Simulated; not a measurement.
# Al5Ni3Pt2: what a guessed cell relaxes into, part 3 of 4

Aim: relax a trial structure of Al5Ni3Pt2 and see where it ends.

DFT PBE, scalar-relativistic, plane waves, PAW.

## (4) Final relaxation

The end of the coarse run is made exact in the group found at a tolerance of 0.06 Å and reduced to its primitive cell. The moments had died out, so spin is switched off.

input.yaml

```yaml
crystal:
  lattice:
    - [2.931356725, 0.0, 0.0]
    - [0.0, 2.931356725, 0.0]
    - [0.0, 0.0, 15.3605443355]
  atoms:
    - { symbol: Al, position: [0.5, 0.5, 0.6862455782] }
    - { symbol: Al, position: [0.5, 0.5, 0.9064340699] }
    - { symbol: Al, position: [0.5, 0.5, 0.0935659301] }
    - { symbol: Al, position: [0.5, 0.5, 0.3137544218] }
    - { symbol: Al, position: [0.5, 0.5, 0.5] }
    - { symbol: Ni, position: [0.0, 0.0, 0.5942548491] }
    - { symbol: Ni, position: [0.0, 0.0, 0.0] }
    - { symbol: Ni, position: [0.0, 0.0, 0.4057451509] }
    - { symbol: Pt, position: [0.0, 0.0, 0.7965775471] }
    - { symbol: Pt, position: [0.0, 0.0, 0.2034224529] }
basis:
  ecutwfc: 420
kpoints:
  mp_grid: { grid: [12, 12, 4] }
hamiltonian:
  xc: pbe
scf:
  occupations: { method: gaussian, width: 0.1 }
output:
  forces: true
  stress: true
  eigenvalues: true
  write_density: true
  write_potential: true
  elf: true
  volumetric_format: npy
relax:
  adjacent_minimum: "off"
  f_tol: 0.01
  max_steps: 80
  cell: { stress_tol: 0.05 }
```

Launch:

```
> dft run input.yaml --threads 4 --pin off --max-ram 8192MiB --backend cpu --events-out ev --progress --plain --runs-dir out
```

The log of the run:

```text
Warning: RAYON_NUM_THREADS=4 ignored (pool sized by the plan → 4); use --threads N
Engine: dft, aarch64-unknown-linux-gnu
Pseudopotentials: kind: paw
Pseudopotential: Al, paw, valence charge 3, recommended cutoff 420 eV (normal), Al.paw
Pseudopotential: Ni, paw, valence charge 18, recommended cutoff 420 eV (normal), Ni.paw
Pseudopotential: Pt, paw, valence charge 18, recommended cutoff 420 eV (normal), Pt.paw
Functional definition: PBE
  parameter kappa = 0.804
  parameter beta = 0.06672455060314922
  exchange = pbe_x(kappa = kappa, mu = beta*pi^2/3)
  correlation = pbe_c(beta = beta)
Crystal: 10 atoms, lattice volume = 131.991 Å³
Basis set: ecut = 420 eV, 2519 PW (Γ), exchange–correlation on 40×40×216 points (8 copies of the dense FFT grid, shifted against one another)
Bands: 63, of which v1, the nominal top of the filled ones, is band 53 counted from 1 (52 counted from 0)
Symmetry: 16 space group operations
Space group: P4/mmm (ITA 123), of the structure as read, at distance tolerance 5.1e-5 Å
k-points: 84 of 576
Non-local potential: Al, projectors of the file, l = 0: 2, l = 1: 2, l = 2: 1
Non-local potential: Ni, projectors of the file, l = 0: 3, l = 1: 2, l = 2: 3, l = 3: 1
Non-local potential: Pt, projectors of the file, l = 0: 3, l = 1: 2, l = 2: 2, l = 3: 1
PAW form: soft (Blöchl's): semilocal exchange-correlation on the pseudo side does not see the compensation charge
PAW one-centre angular grid: Al, 110 points (default); XC on 64 Gauss nodes
PAW one-centre angular grid: Ni, 590 points (default); XC on 64 Gauss nodes
PAW one-centre angular grid: Pt, 590 points (default); XC on 64 Gauss nodes
Initial density: superposition of atomic densities (neutral atoms: chi_scale 0, normalization atom), corrected by the library's trained network
Initial wavefunctions: pseudopotential atomic-orbital guess
Functional: x = pbe(κ = 0.804, μ = 0.2195149727645171), c = pbe(β = 0.06672455060314922)
SCF iter   1: F=—  HF=-45260.261980 eV  |F-HF|=—  |Δ(HF+E_count)|=         —  Δρ=5.57e-3  dr2=2.52e-1  ethr=1.77e-3  ⟨swp⟩=9.2  Hψ=23144  notcnv=0  defer=36
preconditioner: auto → Kerker (q_TF=auto, 2.626 Å⁻¹)  [metal: Δε(μ)=0.020 eV  Ē_g=6.934 eV  σ=0.100 eV  W_gap=0.11  n_scr=40 (ndim 8)  ℏωp=26.1 eV  f_vac=0.000  D(μ)=3.59/eV (n_scr^D=22)]
SCF iter   2: F=—  HF=-45260.258601 eV  |F-HF|=—  |Δ(HF+E_count)|=   3.38e-3  Δρ=2.07e-3  dr2=1.02e-1  ethr=2.40e-4  ⟨swp⟩=1.0  Hψ=6136  notcnv=0  defer=47
SCF iter   3: F=—  HF=-45260.255872 eV  |F-HF|=—  |Δ(HF+E_count)|=   2.73e-3  Δρ=2.09e-3  dr2=2.57e-2  ethr=9.72e-5  ⟨swp⟩=1.0  Hψ=4979  notcnv=0  defer=47
SCF iter   4: F=—  HF=-45260.254829 eV  |F-HF|=—  |Δ(HF+E_count)|=   1.04e-3  Δρ=4.28e-4  dr2=1.45e-3  ethr=2.45e-5  ⟨swp⟩=1.0  Hψ=4981  notcnv=0  defer=47
SCF iter   5: F=—  HF=-45260.254727 eV  |F-HF|=—  |Δ(HF+E_count)|=   1.02e-4  Δρ=1.22e-4  dr2=6.64e-5  ethr=1.38e-6  ⟨swp⟩=1.5  Hψ=5151  notcnv=0  defer=47
SCF iter   6: F=—  HF=-45260.254902 eV  |F-HF|=—  |Δ(HF+E_count)|=   1.75e-4  Δρ=7.25e-5  dr2=1.48e-5  ethr=6.32e-8  ⟨swp⟩=2.0  Hψ=8334  notcnv=0  defer=47
SCF iter   7: F=—  HF=-45260.254901 eV  |F-HF|=—  |Δ(HF+E_count)|=   5.59e-7  Δρ=2.82e-5  dr2=1.34e-6  ethr=1.41e-8  ⟨swp⟩=1.9  Hψ=5675  notcnv=0  defer=47
SCF iter   8: F=—  HF=-45260.254901 eV  |F-HF|=—  |Δ(HF+E_count)|=   2.56e-7  Δρ=1.46e-5  dr2=5.99e-7  ethr=1.28e-9  ⟨swp⟩=2.0  Hψ=9041  notcnv=0  defer=47
SCF iter   9: F=-45260.254901 eV  HF=-45260.254901 eV  |F-HF|=6.96e-8  |Δ(HF+E_count)|=   2.83e-8  Δρ=3.42e-6  dr2=6.76e-8  ethr=9.52e-11  ⟨swp⟩=11.4  Hψ=36118  notcnv=0
SCF 1 converged in 9 iterations: F = -45260.254901 eV  dr2 = 6.76e-8
relax step   1: F+E_penalty+E_count = -45260.25490093 eV  Δ(F+E_penalty+E_count) = +0.000e0 eV  max|allowed force component| = 8.193e-2 eV/Å  Δτ_max = 0.0000 Å  P = -0.388 GPa  Ω = 131.991 Å³  (9 SCF iters, dr2 threshold 1.00e-7 eV, accepted)
Crystal: 10 atoms, lattice volume = 131.671 Å³
Basis set: ecut = 420 eV, 2511 PW (Γ), exchange–correlation on 40×40×216 points (8 copies of the dense FFT grid, shifted against one another)
Initial density: handed on by an earlier stage of this run
Initial wavefunctions: those handed on with the density
iter 1 solved again at ethr=1.72e-5 eV; its pass at ethr=3.10e-3 eV (dr2=1.81e-2 eV) is discarded
SCF iter   1: F=—  HF=-45260.267207 eV  |F-HF|=—  |Δ(HF+E_count)|=         —  Δρ=2.45e-3  dr2=1.73e-2  ethr=1.72e-5  ⟨swp⟩=2.0  Hψ=26509  notcnv=0
preconditioner: auto → Kerker (q_TF=auto, 2.627 Å⁻¹)  [metal: Δε(μ)=0.008 eV  Ē_g=6.953 eV  σ=0.100 eV  W_gap=0.05  n_scr=40 (ndim 8)  ℏωp=26.1 eV  f_vac=0.000  D(μ)=3.58/eV (n_scr^D=22)]
SCF iter   2: F=—  HF=-45260.266453 eV  |F-HF|=—  |Δ(HF+E_count)|=   7.54e-4  Δρ=1.08e-3  dr2=5.64e-3  ethr=1.65e-5  ⟨swp⟩=1.0  Hψ=5292  notcnv=0
SCF iter   3: F=—  HF=-45260.266092 eV  |F-HF|=—  |Δ(HF+E_count)|=   3.61e-4  Δρ=4.79e-4  dr2=9.14e-4  ethr=5.37e-6  ⟨swp⟩=1.0  Hψ=5292  notcnv=0
SCF iter   4: F=—  HF=-45260.266167 eV  |F-HF|=—  |Δ(HF+E_count)|=   7.51e-5  Δρ=1.58e-4  dr2=8.50e-5  ethr=8.71e-7  ⟨swp⟩=1.1  Hψ=5304  notcnv=0
SCF iter   5: F=—  HF=-45260.266156 eV  |F-HF|=—  |Δ(HF+E_count)|=   1.14e-5  Δρ=5.88e-5  dr2=1.04e-5  ethr=8.09e-8  ⟨swp⟩=2.1  Hψ=7666  notcnv=0
SCF iter   6: F=-45260.266154 eV  HF=-45260.266155 eV  |F-HF|=7.45e-7  |Δ(HF+E_count)|=   8.88e-7  Δρ=1.25e-5  dr2=7.82e-7  ethr=9.52e-10  ⟨swp⟩=9.4  Hψ=42323  notcnv=0
SCF 2 converged in 6 iterations: F = -45260.266154 eV  dr2 = 7.82e-7
relax step   2: F+E_penalty+E_count = -45260.26615396 eV  Δ(F+E_penalty+E_count) = -1.125e-2 eV  max|allowed force component| = 2.648e-2 eV/Å  Δτ_max = 0.0063 Å  P = +0.025 GPa  Ω = 131.671 Å³  energy of the carried Pulay correction = +1.323e-4 eV  (6 SCF iters, dr2 threshold 1.00e-6 eV, accepted)
Crystal: 10 atoms, lattice volume = 131.833 Å³
Basis set: ecut = 420 eV, 2485 PW (Γ), exchange–correlation on 40×40×216 points (8 copies of the dense FFT grid, shifted against one another)
iter 1 solved again at ethr=1.01e-5 eV; its pass at ethr=3.10e-3 eV (dr2=1.06e-2 eV) is discarded
SCF iter   1: F=—  HF=-45260.277687 eV  |F-HF|=—  |Δ(HF+E_count)|=         —  Δρ=3.47e-3  dr2=1.02e-2  ethr=1.01e-5  ⟨swp⟩=2.2  Hψ=29891  notcnv=0
preconditioner: auto → Kerker (q_TF=auto, 2.627 Å⁻¹)  [metal: Δε(μ)=0.015 eV  Ē_g=6.939 eV  σ=0.100 eV  W_gap=0.09  n_scr=40 (ndim 8)  ℏωp=26.1 eV  f_vac=0.000  D(μ)=3.54/eV (n_scr^D=22)]
SCF iter   2: F=—  HF=-45260.276843 eV  |F-HF|=—  |Δ(HF+E_count)|=   8.44e-4  Δρ=1.80e-3  dr2=3.26e-3  ethr=9.68e-6  ⟨swp⟩=1.0  Hψ=5292  notcnv=0
SCF iter   3: F=—  HF=-45260.276485 eV  |F-HF|=—  |Δ(HF+E_count)|=   3.58e-4  Δρ=4.20e-4  dr2=4.65e-4  ethr=3.10e-6  ⟨swp⟩=1.7  Hψ=6470  notcnv=0
SCF iter   4: F=—  HF=-45260.276457 eV  |F-HF|=—  |Δ(HF+E_count)|=   2.80e-5  Δρ=1.28e-4  dr2=7.21e-5  ethr=4.43e-7  ⟨swp⟩=1.6  Hψ=5598  notcnv=0
SCF iter   5: F=—  HF=-45260.276450 eV  |F-HF|=—  |Δ(HF+E_count)|=   7.85e-6  Δρ=5.23e-5  dr2=7.27e-6  ethr=6.87e-8  ⟨swp⟩=2.1  Hψ=7332  notcnv=0
SCF iter   6: F=—  HF=-45260.276449 eV  |F-HF|=—  |Δ(HF+E_count)|=   4.19e-7  Δρ=2.30e-5  dr2=1.75e-6  ethr=6.92e-9  ⟨swp⟩=1.9  Hψ=7755  notcnv=0
SCF iter   7: F=-45260.276449 eV  HF=-45260.276449 eV  |F-HF|=1.67e-7  |Δ(HF+E_count)|=   7.33e-8  Δρ=1.28e-5  dr2=1.50e-7  ethr=9.52e-10  ⟨swp⟩=11.5  Hψ=42266  notcnv=0
SCF 3 converged in 7 iterations: F = -45260.276449 eV  dr2 = 1.50e-7
relax step   3: F+E_penalty+E_count = -45260.27644892 eV  Δ(F+E_penalty+E_count) = -1.029e-2 eV  max|allowed force component| = 7.784e-2 eV/Å  Δτ_max = 0.0038 Å  P = -0.169 GPa  Ω = 131.833 Å³  energy of the carried Pulay correction = +6.522e-5 eV  (7 SCF iters, dr2 threshold 1.00e-6 eV, accepted)
[... 11 lines left out ...]
relax step   4: F+E_penalty+E_count = -45260.27306792 eV  Δ(F+E_penalty+E_count) = +3.381e-3 eV  max|allowed force component| = 1.062e-1 eV/Å  Δτ_max = 0.0254 Å  P = +0.912 GPa  Ω = 131.185 Å³  energy of the carried Pulay correction = +3.338e-4 eV  (7 SCF iters, dr2 threshold 3.79e-7 eV, rejected (line search))
[... 15 lines left out ...]
relax step   5: F+E_penalty+E_count = -45260.27792675 eV  Δ(F+E_penalty+E_count) = -1.478e-3 eV  max|allowed force component| = 5.087e-3 eV/Å  Δτ_max = 0.0107 Å  P = -0.020 GPa  Ω = 131.784 Å³  energy of the carried Pulay correction = +8.534e-5 eV  (11 SCF iters, accepted)
Basis set: ecut = 420 eV, 2485 PW (Γ), exchange–correlation on 40×40×200 points (8 copies of the dense FFT grid, shifted against one another)
Initial wavefunctions: pseudopotential atomic-orbital guess (no wavefunctions were taken with the density)
iter 1 solved again at ethr=1.14e-6 eV; its pass at ethr=3.10e-3 eV (dr2=1.20e-3 eV) is discarded
SCF iter   1: F=—  HF=-45260.277925 eV  |F-HF|=—  |Δ(HF+E_count)|=         —  Δρ=2.58e-4  dr2=2.50e-6  ethr=1.14e-6  ⟨swp⟩=2.7  Hψ=34366  notcnv=0
eigensolver tolerance schedule: the retry pair's looser diagonalisation over-reported the residual by 477.84 of it (diagonalisation noise at 0.21 of the residual, at the tolerance the schedule requests for it); recorded, not acted on — ethr = c·dr2/N_el stays at c = 1.0e-1
preconditioner: auto → Kerker (q_TF=auto, 2.627 Å⁻¹)  [metal: Δε(μ)=0.022 eV  Ē_g=6.942 eV  σ=0.100 eV  W_gap=0.12  n_scr=40 (ndim 8)  ℏωp=26.1 eV  f_vac=0.000  D(μ)=3.50/eV (n_scr^D=22)]
SCF iter   2: F=—  HF=-45260.277972 eV  |F-HF|=—  |Δ(HF+E_count)|=   4.71e-5  Δρ=1.31e-4  dr2=6.62e-7  ethr=2.39e-9  ⟨swp⟩=2.0  Hψ=9632  notcnv=0
SCF iter   3: F=—  HF=-45260.278016 eV  |F-HF|=—  |Δ(HF+E_count)|=   4.39e-5  Δρ=5.78e-6  dr2=6.29e-9  ethr=6.30e-10  ⟨swp⟩=2.5  Hψ=8967  notcnv=0
SCF iter   4: F=—  HF=-45260.278016 eV  |F-HF|=—  |Δ(HF+E_count)|=   6.58e-8  Δρ=1.50e-6  dr2=1.40e-9  ethr=5.99e-12  ⟨swp⟩=2.1  Hψ=8944  notcnv=0
SCF iter   5: F=—  HF=-45260.278016 eV  |F-HF|=—  |Δ(HF+E_count)|=   2.23e-9  Δρ=3.97e-7  dr2=1.66e-10  ethr=1.33e-12  ⟨swp⟩=1.2  Hψ=5398  notcnv=0
SCF iter   6: F=-45260.278016 eV  HF=-45260.278016 eV  |F-HF|=2.18e-11  |Δ(HF+E_count)|=  7.28e-12  Δρ=1.54e-7  dr2=3.46e-11  ethr=1.00e-12  ⟨swp⟩=5.9  Hψ=24526  notcnv=0
SCF 6 converged in 6 iterations: F = -45260.278016 eV  dr2 = 3.46e-11
relax step   6: F+E_penalty+E_count = -45260.27801589 eV  Δ(F+E_penalty+E_count) = -8.913e-5 eV  max|allowed force component| = 5.060e-3 eV/Å  Δτ_max = 0.0000 Å  P = -0.018 GPa  Ω = 131.784 Å³  stress off target by 4.19e-2 GPa  SCF on the basis re-selected at this cell (its energy is not comparable with the rows above)  (6 SCF iters)
basis re-selected at this cell: Δ(F+E_penalty+E_count) = -8.913e-5 eV, ΔP = +0.002 GPa vs the last step (what re-selecting the basis moved, of the pressure what is left beyond the Pulay correction that the steps carried, after the strain that the cell walked since its last selection, with what the two solves' SCF thresholds leave and, on support functions, any second-order correction that the steps lacked; it is no measure of the basis error at this ecutwfc). The dense FFT grid was sized anew with the basis: this SCF ran on 20×20×100 points, the steps before it on 20×20×108, so part of this shift can come from that change (see relax.cell in the input reference). This SCF's stress stands 4.19e-2 GPa from its target on what of the cell is left free (relax.cell.stress_tol is 5.00e-2 GPa) and its largest allowed force component is 5.06e-3 eV/Å (relax.f_tol is 1.00e-2 eV/Å): within both
SCF converged after 6 iterations
Free energy (F): -45260.278016 eV
Harris-Foulkes:  -45260.278016 eV  (|F-HF|=2.18e-11)
Internal energy: -45260.260503 eV  (E = F + TS)
E sigma→0 (E₀):  -45260.269259 eV
Entropy (-TS):   -0.017513 eV (-1.751 meV/atom)
Fermi energy:    15.208069 eV
--- Per-component energies (eV) ---
  E_band       = -1443.220080
  E_kinetic    = 2260.641672
  E_local      = -17833.018118  (includes V_loc(G=0)·N_el)
  E_nonlocal   = 2361.917582
  E_hartree    = 7525.213601
  E_xc         = -984.885092
  E_vxc        = -1089.597728  (∫ρ·V_xc dr)
  E_paw        = -26145.646750  (= ΣΔE_a)
  E_vpaw       = -2193.592633  (= ΣTr[D̂ρ^β])
  E_aug_tail   = 0.002061  (compensation charges beyond the density's cutoff)
  E_ewald      = -12444.485458
  E_smearing   = -0.017513  (= −TS)
  E_closure    = 0.000000  (closes the sum)
  Σ components = -45260.278016   (vs F -45260.278016, Δ=0.00e0)
--- Forces (eV/Å), atoms counted from 1 ---
  atom   1  Al    -0.00000000     0.00000000    -0.00505963
  atom   2  Al     0.00000000     0.00000000    -0.00224453
  atom   3  Al    -0.00000000     0.00000000     0.00224453
  atom   4  Al     0.00000000     0.00000000     0.00505963
  atom   5  Al     0.00000000     0.00000000     0.00000000
  atom   6  Ni    -0.00000000     0.00000000     0.00494559
  atom   7  Ni    -0.00000000     0.00000000     0.00000000
  atom   8  Ni     0.00000000     0.00000000    -0.00494559
  atom   9  Pt    -0.00000000     0.00000000     0.00110683
  atom  10  Pt     0.00000000     0.00000000    -0.00110683
  max |Σ_I F_I| component: 8.67e-19 eV/Å
--- Stress (GPa, compression-positive) ---
       -0.006729      -0.000000       0.000000
       -0.000000      -0.006729       0.000000
        0.000000       0.000000      -0.041872
  P = ⅓ Tr σ = -0.0184 GPa (-0.184 kbar)
--- Band table (eV; the first three rows and the last of 84) ---
  k-point 0: bands = ["-88.0686", "-88.0355", "-88.0345", "-83.7642", "-83.7642", "-48.4984", "-48.4984", "-48.4525", "-48.4525", "-48.4514", "-48.4514", "-48.4391", "-48.4340", "-48.4200", "-38.0374", "-38.0374", "-37.9566", "-37.9566", "-37.9566", "-37.9566", "3.8494", "4.3841", "4.8622", "6.5818", "6.7233", "9.0925", "9.1226", "9.5818", "9.5898", "10.6073", "10.9974", "11.7897", "11.7897", "11.8334", "11.8334", "11.9875", "12.2162", "12.2941", "12.4803", "12.9165", "12.9190", "13.1810", "13.1810", "13.3459", "13.3459", "13.5968", "13.5968", "13.6181", "13.6441", "13.6996", "14.5112", "14.6961", "16.3175", "17.0965", "19.8744", "19.8744", "19.9613", "20.8060", "20.8060", "20.9975", "20.9975", "22.2044", "22.2469"]
  k-point 1: bands = ["-88.0686", "-88.0355", "-88.0345", "-83.7642", "-83.7642", "-48.4984", "-48.4984", "-48.4525", "-48.4525", "-48.4514", "-48.4514", "-48.4391", "-48.4340", "-48.4200", "-38.0374", "-38.0374", "-37.9566", "-37.9566", "-37.9566", "-37.9566", "3.8867", "4.2450", "5.0857", "6.0661", "7.2673", "8.6478", "9.3889", "9.5820", "9.5896", "10.5534", "11.1306", "11.7873", "11.7873", "11.8362", "11.8362", "11.9512", "12.2175", "12.2923", "12.4808", "12.9165", "12.9189", "13.1676", "13.1676", "13.3687", "13.3687", "13.5869", "13.5869", "13.6182", "13.6440", "13.6997", "14.4849", "14.8316", "15.8181", "17.6995", "19.6329", "19.9429", "19.9429", "20.4645", "20.4645", "21.4245", "21.4245", "22.2050", "22.2459"]
  k-point 2: bands = ["-88.0686", "-88.0355", "-88.0345", "-83.7642", "-83.7642", "-48.4984", "-48.4984", "-48.4525", "-48.4525", "-48.4514", "-48.4514", "-48.4391", "-48.4340", "-48.4200", "-38.0374", "-38.0374", "-37.9566", "-37.9566", "-37.9566", "-37.9566", "3.9527", "4.1129", "5.4355", "5.6280", "7.6945", "8.2597", "9.4767", "9.5821", "9.5895", "10.5173", "11.2551", "11.7851", "11.7851", "11.8387", "11.8387", "11.9051", "12.2188", "12.2904", "12.4814", "12.9166", "12.9189", "13.1564", "13.1564", "13.3910", "13.3910", "13.5753", "13.5753", "13.6182", "13.6439", "13.6997", "14.4697", "15.0947", "15.3479", "18.3138", "19.1349", "20.1262", "20.1262", "20.1636", "20.1636", "21.9067", "21.9067", "22.1409", "22.1409"]
  k-point 83: bands = ["-88.0669", "-88.0338", "-88.0329", "-83.7565", "-83.7565", "-48.5122", "-48.5122", "-48.4663", "-48.4663", "-48.4651", "-48.4651", "-48.4366", "-48.4314", "-48.4177", "-38.0621", "-38.0621", "-38.0621", "-38.0621", "-38.0160", "-38.0159", "7.9840", "8.0270", "9.4120", "9.4120", "9.4263", "9.4263", "10.1199", "10.3888", "10.7285", "10.8377", "10.9475", "11.4563", "11.4563", "11.8582", "11.8582", "11.9597", "11.9597", "12.7835", "13.2303", "13.2347", "13.2347", "13.4586", "13.4586", "14.1013", "14.1394", "14.1513", "14.1629", "14.1754", "14.1952", "15.2156", "15.2156", "15.5015", "15.5015", "16.3289", "16.4193", "16.8741", "16.8784", "16.9469", "17.0920", "17.1257", "17.1257", "17.2003", "17.4505"]
--- Relaxed structure (5 steps of the walk, 4 accepted, 1 SCFs on fresh bases) ---
  F+E_penalty+E_count = -45260.27801589 eV   max|allowed force component| = 5.060e-3 eV/Å   (the final SCF, on the basis selected at the relaxed cell)
  cell:  # Å, volume = 131.7844 Å³
    - [2.975755229480957, -8.316152364988762e-35, 0.0]
    - [-8.316152364988762e-35, 2.975755229480957, 0.0]
    - [0.0, 0.0, 14.882279808142194]
  atoms:
    - { symbol: Al, position: [0.5, 0.5, 0.6875916454368305] }
    - { symbol: Al, position: [0.5, 0.5, 0.9065288888410619] }
    - { symbol: Al, position: [0.5, 0.5, 0.09347111115893827] }
    - { symbol: Al, position: [0.5, 0.5, 0.3124083545631696] }
    - { symbol: Al, position: [0.5, 0.5, 0.5000000000000001] }
    - { symbol: Ni, position: [-1.4631940734815763e-34, 1.5154853766996197e-35, 0.5950180919345641] }
    - { symbol: Ni, position: [4.587519239374377e-36, 7.82765520564579e-37, 0.0] }
    - { symbol: Ni, position: [-2.027811826019961e-34, 1.5668142632940184e-35, 0.40498190806543605] }
    - { symbol: Pt, position: [2.099030656169689e-34, -2.3855100044746766e-35, 0.7967273303996788] }
    - { symbol: Pt, position: [2.756040404577992e-34, -2.3855100044746766e-35, 0.20327266960032145] }
```

Run time: 90 s. Hardware: 4 threads of Arm Neoverse V1, shared host; peak memory 0.88 GiB.

Relaxation path:

```
step  E - E(step 1) (eV/cell)  largest force component (eV/Å)  pressure (GPa)  volume (Å³)
   1                   0.0000                          0.0819           -0.39       131.99
   2                  -0.0113                          0.0265            0.02       131.67
   3                  -0.0215                          0.0778           -0.17       131.83
   4                  -0.0182                          0.1062            0.91       131.18
   5                  -0.0230                          0.0051           -0.02       131.78
   6                  -0.0231                          0.0051           -0.02       131.78
```

Step 1 is the start. Step 6 repeats the geometry before it on a plane-wave basis chosen anew for that cell, so its energy need not be comparable with the rows above. Step 4 was tried and not accepted.

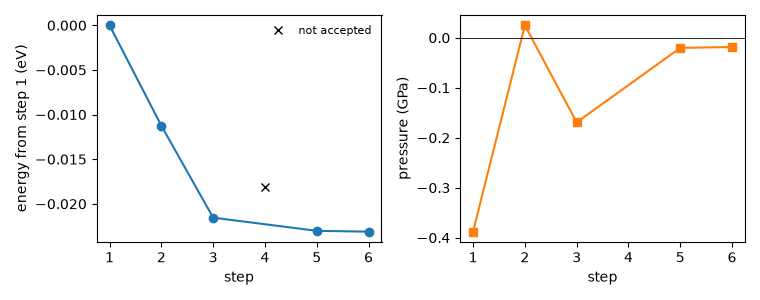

Energy and pressure along the relaxation.

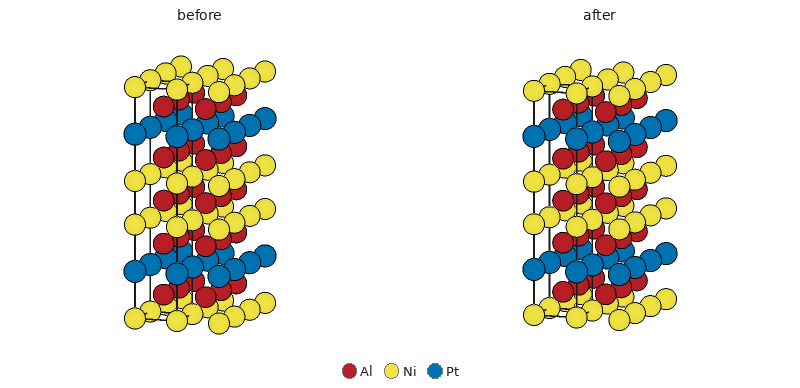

Before and after, at one scale.

|  | before | after | change |
| --- | --- | --- | --- |
| a (Å) | 2.931 | 2.976 | +1.5 % |
| b (Å) | 2.931 | 2.976 | +1.5 % |
| c (Å) | 15.361 | 14.882 | -3.1 % |
| volume (Å³/atom) | 13.20 | 13.18 | -0.2 % |
| shortest distance (Å) | 2.509 | 2.515 | +0.3 % |
| space group (0.01 Å) | P4/mmm | P4/mmm | same |

The run keeps the 16 symmetry operations of the start, so it could not have lowered the symmetry.

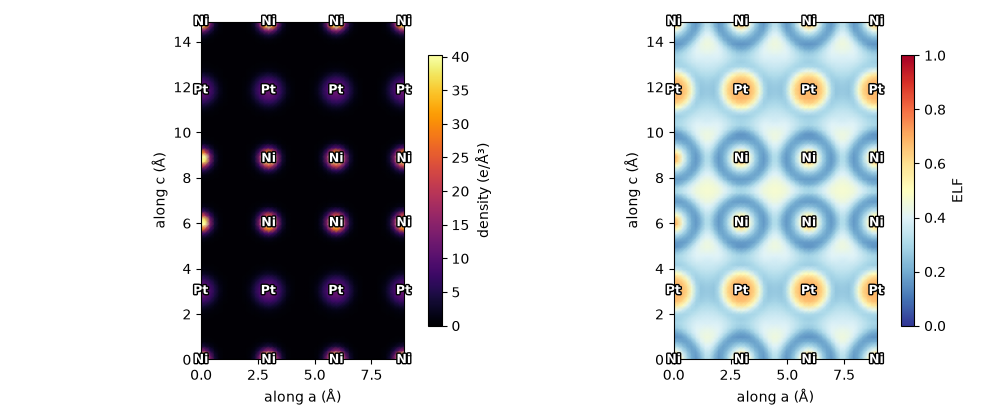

Density (left) and ELF (right) in a lattice plane of the grid's cell (edges 2.98 and 14.88 Å, at 0.000 of the third edge), which holds Ni and Pt. Only atoms in the plane are labelled; the density scale stops at 40.19 e/Å³. Both are smooth fields of the valence electrons: close to the nuclei they are not physical.

The highest ELF values outside the cores: 0.56 on the Al–Al line, 1.1 Å from Al; 0.52 in the shell around Al, 1.0 Å from Al; 0.52 on the Al–Pt line, 1.0 Å from Al.

(Part 3 of 4 ends here.)
